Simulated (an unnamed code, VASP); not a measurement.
**Cross-check of CaCl2 (Hydrophilite) between VASP and the unnamed code**

Wanted: the spread between two codes on one cell, functional and k mesh.

Method: plane waves, with VASP 6.6.1 beside it; single point at LDA, in the unnamed code.

The database entry behind the starting cell differs from later determinations by our own check (axes up to 0.7 % off later determinations), so it need not match the best structure at ambient conditions.

## (1) Set-up

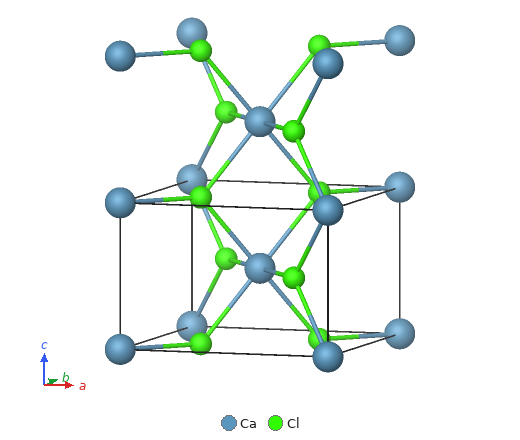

The starting structure, seen slightly off an axis (calcium blue, chlorine green). 1×1×2 cells are drawn. Some periodic images of atoms are drawn too.

## (2) VASP: single point, LDA

A single point gives forces, pressure and levels at one fixed geometry, so differences don't come from the geometry; what else differs is listed under the comparison.

Lines of VASP's logs that name or quote its potential files are left out.

Input file INCAR:

```
SYSTEM = CaCl2
PREC = Accurate
ENCUT = 400
EDIFF = 1E-07
NELM = 100
ISMEAR = 0
SIGMA = 0.01
LREAL = .FALSE.
ALGO = Normal
GGA = CA
NBANDS = 30
LORBIT = 11
LWAVE = .FALSE.
LCHARG = .FALSE.
KPAR = 4
```

Input file POSCAR:

```
CaCl2
1.0
    6.2400000000      0.0000000000      0.0000000000
    0.0000000000      6.4300000000      0.0000000000
    0.0000000000      0.0000000000      4.2000000000
Ca Cl
2 4
Direct
    0.5000000000      0.5000000000      0.5000000000
    0.0000000000      0.0000000000      0.0000000000
    0.2250000000      0.8250000000      0.5000000000
    0.7750000000      0.1750000000      0.5000000000
    0.7250000000      0.6750000000      0.0000000000
    0.2750000000      0.3250000000      0.0000000000
```

Input file KPOINTS:

```
Automatic mesh
0
Gamma
3 3 5
0 0 0
```

PAW data sets: Ca_sv and Cl (PBE family, release 64).

Command:

```sh
$ mpirun -np 4 vasp_std
```

Numbers of over 12 decimals in the logs are rounded to 6 here.

What it wrote:

```text
[banner, memory and clock lines left out]
running    4 mpi-ranks, on    1 nodes
 distrk:  each k-point on    1 cores,    4 groups
 distr:  one band on    1 cores,    1 groups

 POSCAR found type information on POSCAR CaCl
 POSCAR found :  2 types and       6 ions
|                                                                             |
|               ----> ADVICE to this user running VASP <----                  |
|                                                                             |
|     You enforced a specific xc type in the INCAR file but a different       |
|     [... a line on the potential file left out ...]
|     I HOPE YOU KNOW WHAT YOU ARE DOING!                                     |
|                                                                             |

 LDA part: xc-table for (Slater(with rela. corr.)+CA(PZ))
 , standard interpolation
 POSCAR, INCAR and KPOINTS ok, starting setup
 FFT: planning ... GRIDC
 FFT: planning ... GRID_SOFT
 FFT: planning ... GRID
 WAVECAR not read
 entering main loop
       N       E                     dE             d eps       ncg     rms          rms(c)
DAV:   1     0.378825303671E+03    0.37883E+03   -0.19757E+04   736   0.119E+03
DAV:   2     0.124401721834E+01   -0.37758E+03   -0.36550E+03   974   0.321E+02
DAV:   3    -0.274176281512E+02   -0.28662E+02   -0.28573E+02  1044   0.855E+01
DAV:   4    -0.285450268548E+02   -0.11274E+01   -0.11259E+01  1200   0.164E+01
DAV:   5    -0.285793997116E+02   -0.34373E-01   -0.34365E-01  1056   0.209E+00    0.626E+00
DAV:   6    -0.281947279453E+02    0.38467E+00   -0.10252E+00   904   0.402E+00    0.379E+00
DAV:   7    -0.281561654778E+02    0.38562E-01   -0.28938E-01  1054   0.240E+00    0.137E+00
DAV:   8    -0.281560961502E+02    0.69328E-04   -0.35487E-02   992   0.105E+00    0.195E-01
DAV:   9    -0.281565319088E+02   -0.43576E-03   -0.32275E-03  1100   0.286E-01    0.974E-02
DAV:  10    -0.281567114866E+02   -0.17958E-03   -0.33681E-04  1072   0.831E-02    0.159E-02
DAV:  11    -0.281567167463E+02   -0.52597E-05   -0.30805E-05   956   0.343E-02    0.774E-03
DAV:  12    -0.281567175461E+02   -0.79982E-06   -0.42045E-06  1232   0.102E-02    0.320E-03
DAV:  13    -0.281567176886E+02   -0.14246E-06   -0.52935E-07   860   0.456E-03    0.110E-03
DAV:  14    -0.281567177356E+02   -0.47065E-07   -0.54419E-08   576   0.128E-03
   1 F= -.28156718E+02 E0= -.28156718E+02  d E =-.178703E-24
```

Hardware: 4 MPI ranks of AMD EPYC 9R45 (Zen 5), shared host.

OUTCAR, selected parts (step 2):

```text
ion  position               nearest neighbor table
   1  0.500  0.500  0.500-   3 2.70   4 2.70   5 2.77   6 2.77   5 2.77   6 2.77
   2  0.000  0.000  0.000-   5 2.70   6 2.70   3 2.77   4 2.77   3 2.77   4 2.77
   3  0.225  0.825  0.500-   1 2.70   2 2.77   2 2.77
   4  0.775  0.175  0.500-   1 2.70   2 2.77   2 2.77
   5  0.725  0.675  0.000-   2 2.70   1 2.77   1 2.77
   6  0.275  0.325  0.000-   2 2.70   1 2.77   1 2.77

  LATTYP: Found a simple orthorhombic cell.
 ALAT       =     4.2000000000
 B/A-ratio  =     1.4857142857
 C/A-ratio  =     1.5309523810

 Subroutine GETGRP returns: Found  8 space group operations
 (whereof  4 operations were pure point group operations)

The static configuration has the point symmetry C_2h.
 The point group associated with its full space group is D_2h.

 Found     12 irreducible k-points:

   k-points           NKPTS =     12   k-points in BZ     NKDIM =     12   number of bands    NBANDS=     30

   dimension x,y,z NGX =    42 NGY =   42 NGZ =   28
   dimension x,y,z NGXF=    84 NGYF=   84 NGZF=   56

   ENCUT  =  400.0 eV  29.40 Ry    5.42 a.u.  10.18 10.49  6.85*2*pi/ulx,y,z

   NELECT =      48.0000    total number of electrons

 k-points in reciprocal lattice and weights: Automatic mesh
   0.00000000  0.00000000  0.00000000       0.022
   0.33333333  0.00000000  0.00000000       0.044
   0.00000000  0.33333333  0.00000000       0.044
   0.33333333  0.33333333  0.00000000       0.089
   0.00000000  0.00000000  0.20000000       0.044
   0.33333333  0.00000000  0.20000000       0.089
   0.00000000  0.33333333  0.20000000       0.089
   0.33333333  0.33333333  0.20000000       0.178
   0.00000000  0.00000000  0.40000000       0.044
   0.33333333  0.00000000  0.40000000       0.089
   0.00000000  0.33333333  0.40000000       0.089
   0.33333333  0.33333333  0.40000000       0.178

 average (electrostatic) potential at core
       1 -47.4671       2 -47.4671       3 -93.8850       4 -93.8850       5 -93.8850
       6 -93.8850

 E-fermi :  -0.6495

 k-point     1 :       0.0000    0.0000    0.0000
  band No.  band energies     occupation
    ...
     20      -1.8472      2.00000
     21      -1.1299      2.00000
     22      -0.8617      2.00000
     23      -0.8495      2.00000
     24      -0.7188      2.00000
     25       4.4008      0.00000
     26       4.4685      0.00000
     27       5.0350      0.00000
     28       5.3283      0.00000
     29       5.4501      0.00000
    ...

 k-point     2 :       0.3333    0.0000    0.0000
  band No.  band energies     occupation
    ...
     20      -1.6299      2.00000
     21      -1.4871      2.00000
     22      -1.2943      2.00000
     23      -0.9297      2.00000
     24      -0.7860      2.00000
     25       4.6975      0.00000
     26       4.8515      0.00000
     27       5.5310      0.00000
     28       5.5394      0.00000
     29       5.6709      0.00000
    ...

 k-point     3 :       0.0000    0.3333    0.0000
  band No.  band energies     occupation
    ...
     20      -1.6732      2.00000
     21      -1.4410      2.00000
     22      -1.3189      2.00000
     23      -0.9682      2.00000
     24      -0.9050      2.00000
     25       4.6763      0.00000
     26       4.8073      0.00000
     27       5.4218      0.00000
     28       5.6168      0.00000
     29       5.6558      0.00000
    ...

  Total       -2.4881137     -2.2279840     -3.5085150     -0.0000000      0.0000000      0.0000000
  in kB      -23.6557079    -21.1825282    -33.3571601     -0.0000000      0.0000000      0.0000000
  external PRESSURE =     -26.0651321 kB  Pullay stress =       0.0000000 kB

  energy-cutoff  :      400.00
  volume of cell :      168.52
      direct lattice vectors                 reciprocal lattice vectors
     6.240000000  0.000000000  0.000000000     0.160256410  0.000000000  0.000000000
     0.000000000  6.430000000  0.000000000     0.000000000  0.155520995  0.000000000
     0.000000000  0.000000000  4.200000000     0.000000000  0.000000000  0.238095238

 POSITION                                       TOTAL-FORCE (eV/Angst)
 -----------------------------------------------------------------------------------
      3.12000      3.21500      2.10000         0.000000      0.000000      0.000000
      0.00000      0.00000      0.00000         0.000000      0.000000      0.000000
      1.40400      5.30475      2.10000        -0.169501      0.128258     -0.000000
      4.83600      1.12525      2.10000         0.169501     -0.128258      0.000000
      4.52400      4.34025      0.00000        -0.169501     -0.128258     -0.000000
      1.71600      2.08975      0.00000         0.169501      0.128258      0.000000
 -----------------------------------------------------------------------------------
    total drift:                               -0.000000      0.000000     -0.000000

  FREE ENERGIE OF THE ION-ELECTRON SYSTEM (eV)
  ---------------------------------------------------
  free  energy   TOTEN  =       -28.1567177356 eV

  energy  without entropy=      -28.1567177356  energy(sigma->0) =      -28.15671774

 total charge
# of ion       s       p       d       tot
------------------------------------------
    1        2.026   5.846   0.218   8.091
    2        2.026   5.846   0.218   8.091
    3        1.574   3.521   0.000   5.095
    4        1.574   3.521   0.000   5.095
    5        1.574   3.521   0.000   5.095
    6        1.574   3.521   0.000   5.095
--------------------------------------------------
tot         10.347  25.777   0.437  36.561

[... 3 further parts left out ...]
```

The run ends at a pressure of -2.61 GPa, with forces up to 0.21 eV/Å.

## (3) the unnamed code: single point, LDA

The unnamed code runs on its default PAW (the set named soft_2) files.

The same cell, functional (in two slightly different forms), mesh and smearing now go to the unnamed code, which takes its cutoff from its data sets.

Input file input.yaml:

```yaml
crystal:
  lattice:
    - [6.24, 0.0, 0.0]
    - [0.0, 6.43, 0.0]
    - [0.0, 0.0, 4.2]
  atoms:
    - { symbol: Ca, position: [0.5, 0.5, 0.5] }
    - { symbol: Ca, position: [0.0, 0.0, 0.0] }
    - { symbol: Cl, position: [0.225, 0.825, 0.5] }
    - { symbol: Cl, position: [0.775, 0.175, 0.5] }
    - { symbol: Cl, position: [0.725, 0.675, 0.0] }
    - { symbol: Cl, position: [0.275, 0.325, 0.0] }
hamiltonian:
  xc: lda
  pseudopotentials: { kind: paw }
kpoints:
  mp_grid: { grid: [3, 3, 5] }
scf:
  occupations: { method: gaussian, width: 0.01 }
  n_extra_bands: 5
output:
  forces: true
  stress: true
  eigenvalues: true
```

Command:

```sh
$ dft run input.yaml --threads 4 --pin off --max-ram 9216MiB --backend cpu --events-out ev --progress --plain --runs-dir out
```

What it wrote:

```text
scf.n_extra_bands = 5 over 24 filled bands (N_el = 48.0): the run solves 29 bands
Engine: dft, aarch64-unknown-linux-gnu
Pseudopotentials: kind: paw
Pseudopotential: Ca, paw, valence charge 10, recommended cutoff 420 eV (normal), Ca.paw
Pseudopotential: Cl, paw, valence charge 7, recommended cutoff 420 eV (normal), Cl.paw
Functional definition: SPW92
  exchange = slater_x
  correlation = pw_c
Crystal: 6 atoms, lattice volume = 168.517 Å³
Basis set: ecut = 420 eV, 3295 PW (Γ)
Bands: 29, of which v1, the nominal top of the filled ones, is band 24 counted from 1 (23 counted from 0)
Symmetry: 8 space group operations
Space group: Pnnm (ITA 58), of the structure as read, at distance tolerance 5.5e-5 Å
k-points: 12 of 45
Non-local potential: Ca, projectors of the file, l = 0: 3, l = 1: 2, l = 2: 2
Non-local potential: Cl, projectors of the file, l = 0: 2, l = 1: 2, l = 2: 2
PAW form: soft (Blöchl's): semilocal exchange-correlation on the pseudo side does not see the compensation charge
PAW frozen core: Ca, regenerated for the run's functional, and the local potential with it (the file was generated under x = pbe(κ = 0.804, μ = 0.219515), c = pbe(β = 0.066725))
PAW frozen core: Cl, regenerated for the run's functional, and the local potential with it (the file was generated under x = pbe(κ = 0.804, μ = 0.219515), c = pbe(β = 0.066725))
PAW one-centre angular grid: Ca, 110 points (default); XC on 64 Gauss nodes
PAW one-centre angular grid: Cl, 110 points (default); XC on 64 Gauss nodes
Initial density: superposition of atomic densities (neutral atoms: chi_scale 0, normalization atom), corrected by the library's trained network
Initial wavefunctions: pseudopotential atomic-orbital guess
Functional: x = slater, c = lda
SCF iter   1: F=—  HF=-7735.919214 eV  |F-HF|=—  |Δ(HF+E_count)|=         —  Δρ=6.13e-3  dr2=6.95e-2  ethr=1.77e-3  ⟨swp⟩=10.6  Hψ=2037  notcnv=0
preconditioner: auto → Resta (q_TF=auto, 2.213 Å⁻¹)  ε∞=2.8  [insulator: Δε(μ)=4.972 eV  Ē_g=14.180 eV  σ=0.010 eV  W_gap=1.00  n_scr=34 (ndim 8)  ℏωp=19.0 eV  f_vac=0.075  D(μ)=0.00/eV (n_scr^D=0)  ε∞_Penn≈2.8]
SCF iter   2: F=—  HF=-7735.900965 eV  |F-HF|=—  |Δ(HF+E_count)|=   1.82e-2  Δρ=3.11e-3  dr2=1.35e-2  ethr=1.45e-4  ⟨swp⟩=2.1  Hψ=627  notcnv=0  defer=7
SCF iter   3: F=—  HF=-7735.897420 eV  |F-HF|=—  |Δ(HF+E_count)|=   3.55e-3  Δρ=5.58e-4  dr2=3.95e-4  ethr=2.82e-5  ⟨swp⟩=2.7  Hψ=537  notcnv=0  defer=13
SCF iter   4: F=—  HF=-7735.897448 eV  |F-HF|=—  |Δ(HF+E_count)|=   2.86e-5  Δρ=8.12e-5  dr2=1.24e-5  ethr=8.23e-7  ⟨swp⟩=1.1  Hψ=337  notcnv=0  defer=12
SCF iter   5: F=—  HF=-7735.897458 eV  |F-HF|=—  |Δ(HF+E_count)|=   1.00e-5  Δρ=1.94e-5  dr2=8.69e-7  ethr=2.59e-8  ⟨swp⟩=2.0  Hψ=522  notcnv=0  defer=12
SCF iter   6: F=-7735.897458 eV  HF=-7735.897458 eV  |F-HF|=1.10e-8  |Δ(HF+E_count)|=   1.83e-7  Δρ=3.91e-6  dr2=3.74e-8  ethr=2.08e-10  ⟨swp⟩=10.4  Hψ=1619  notcnv=0
SCF 1 converged in 6 iterations: F = -7735.897458 eV  dr2 = 3.74e-8
  greatest PAW one-centre occupation: 0.996 electrons in one spin orbital (limit 2), on the Ca atom at site 1 (counted from 0), in its partial waves of l = 0
SCF converged after 6 iterations
Free energy (F): -7735.897458 eV
Harris-Foulkes:  -7735.897458 eV  (|F-HF|=1.10e-8)
Internal energy: -7735.897458 eV  (E = F + TS)
E sigma→0 (E₀):  -7735.897458 eV
Fermi energy:    4.028607 eV
--- Per-component energies (eV) ---
  E_band       = -442.604625
  E_kinetic    = 1197.955406
  E_local      = -2799.320773  (includes V_loc(G=0)·N_el)
  E_nonlocal   = 254.152584
  E_hartree    = 927.628379
  E_xc         = -694.183953
  E_vxc        = -825.972243  (∫ρ·V_xc dr)
  E_paw        = -4133.498690  (= ΣΔE_a)
  E_vpaw       = -124.680048  (= ΣTr[D̂ρ^β])
  E_aug_tail   = 0.000385  (compensation charges beyond the density's cutoff)
  E_ewald      = -2489.959095
  E_core_change = 1.328298  (= ΣΔE_core)
  E_smearing   = -0.000000  (= −TS)
  E_closure    = 0.000000  (closes the sum)
  Σ components = -7735.897458   (vs F -7735.897458, Δ=0.00e0)
--- Forces (eV/Å), atoms counted from 1 ---
  atom   1  Ca     0.00000000     0.00000000     0.00000000
  atom   2  Ca     0.00000000     0.00000000     0.00000000
  atom   3  Cl    -0.17449042     0.12681261     0.00000000
  atom   4  Cl     0.17449042    -0.12681261     0.00000000
  atom   5  Cl    -0.17449042    -0.12681261     0.00000000
  atom   6  Cl     0.17449042     0.12681261     0.00000000
  max |Σ_I F_I| component: 0.00e0 eV/Å
--- Stress (GPa, compression-positive) ---
       -2.486053       0.000000       0.000000
        0.000000      -2.248990       0.000000
        0.000000       0.000000      -3.471828
  P = ⅓ Tr σ = -2.7356 GPa (-27.356 kbar)
--- Band table (eV; the first three rows and the last of 12) ---
  k-point 0: bands = [... 20 lower, 1.0557, 1.3261, 1.3381, 1.4735, 6.5837, 6.6531, 7.2150, 7.5115, ... 1 higher]
  k-point 1: bands = [... 20 lower, 0.5564, 1.1701, 1.1930, 1.3257, 7.0237, 7.3625, 7.4011, 7.4945, ... 1 higher]
  k-point 2: bands = [... 20 lower, 0.4703, 0.8893, 0.9521, 0.9651, 7.5020, 7.5963, 7.6666, 7.6756, ... 1 higher]
  k-point 11: bands = [... 20 lower, 0.8197, 1.0123, 1.0724, 1.1810, 7.1444, 7.3630, 7.5743, 7.9539, ... 1 higher]
```

The job ended after 0.86 s (4 threads of Arm Neoverse V2, shared host; peak memory 0.42 GiB).

In the SCF lines HF is the Harris–Foulkes energy and dr2 the Hartree energy of the density residual, in eV; the loop may stop once dr2 is under the threshold and the program's other checks hold. Hψ counts applications of the Hamiltonian.

The run ends at a pressure of -2.74 GPa, with forces up to 0.22 eV/Å.

## (4) Differences

Known differences besides the PAW data sets themselves: the two LDA forms differ slightly; the cutoff is 420 eV in the unnamed code and 400 eV in VASP; the unnamed code makes its cores anew for this functional, VASP keeps those of its PBE data sets. Total energies have different zeros and are not compared.

The two programs side by side:

```csv
quantity,unnamed code,VASP,difference
pressure (GPa),-2.74,-2.61,-0.13
gap on the k mesh (eV),5.110,5.120,-0.009
```

Forces (eV/Å; atoms numbered as in POSCAR):

```csv
atom,"unnamed code x, y, z","VASP x, y, z"
Ca1,"0.000, 0.000, 0.000","0.000, 0.000, 0.000"
Ca2,"0.000, 0.000, 0.000","0.000, 0.000, 0.000"
Cl3,"-0.174, 0.127, 0.000","-0.170, 0.128, 0.000"
Cl4,"0.174, -0.127, 0.000","0.170, -0.128, 0.000"
Cl5,"-0.174, -0.127, 0.000","-0.170, -0.128, 0.000"
Cl6,"0.174, 0.127, 0.000","0.170, 0.128, 0.000"
```

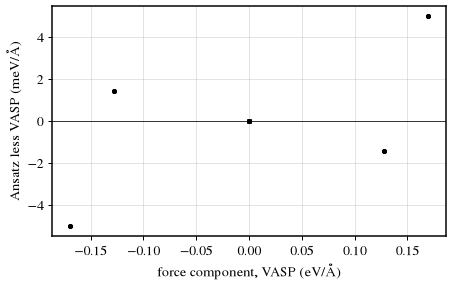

Difference of the force components against their size.

The forces differ by 2.4 meV/Å r.m.s., which is 2.4 % of the r.m.s. force of 0.10 eV/Å (both taken over all components).

## (5) Results

| Quantity | Value |
| --- | --- |
| r.m.s. force difference (single point, LDA) | 2.4 meV/Å |

What this shows: The r.m.s. force difference is 2.4 meV/Å (single point, LDA), within the 12 meV/Å picked in this series as the mark of a large difference. Differences of this kind measure data sets and numerical settings, not the functional's error against experiment.

[Lines on the potential files, build, host, timing and source positions are cut from VASP's logs without a mark.]

[Logs are printed without paths, hosts, clocks, repeated set-up lines and the standing remarks that a program may print on its own settings, such as how far it seeks lower states.]

[Hosts, paths, dates, database ids (printed as entryN), source tags and the programs' standing remarks are cut or masked in the printed files.]
